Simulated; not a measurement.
# Direct or indirect: ZnS (F-43m)

```
CELL_PARAMETERS angstrom
0.00000 2.70200 2.70200
2.70200 0.00000 2.70200
2.70200 2.70200 0.00000
ATOMIC_POSITIONS crystal
Zn 0.75000 0.75000 0.75000
S 0.00000 0.00000 0.00000
```

Method: PBE, independent particles, without spin-orbit coupling, line width 0.1 eV (Gaussian). The band structure gives a fundamental gap of 2.11 eV. The spectrum of vertical transitions near the edge:

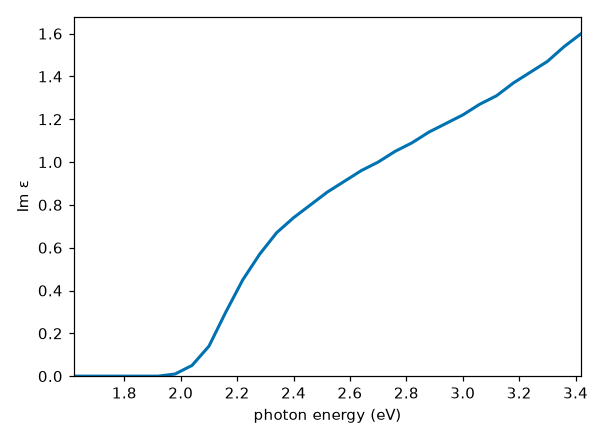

(1) Is the gap direct or indirect, and about where do vertical transitions set in?

## Answers

(1) Direct: the band path has its least direct gap at the fundamental one, 2.11 eV, and the curves rise from there. Lines are broadened by 0.1 eV, which spreads the edge.

Measured cost of the runs behind these results (PBE, ZnS, 2 atoms, k-mesh 7×7×7, cutoff 420 eV), all on 4 threads of Arm Neoverse V2, shared host:

| run | dense mesh | wall time |
| --- | --- | --- |
| SCF and bands | – | 0.87 s |
| SCF and optical response | 10×10×10 | 6.3 s |

[Logs are printed without paths, hosts, clocks, repeated set-up lines and the standing remarks that a program may print on its own settings, such as how far it seeks lower states.]
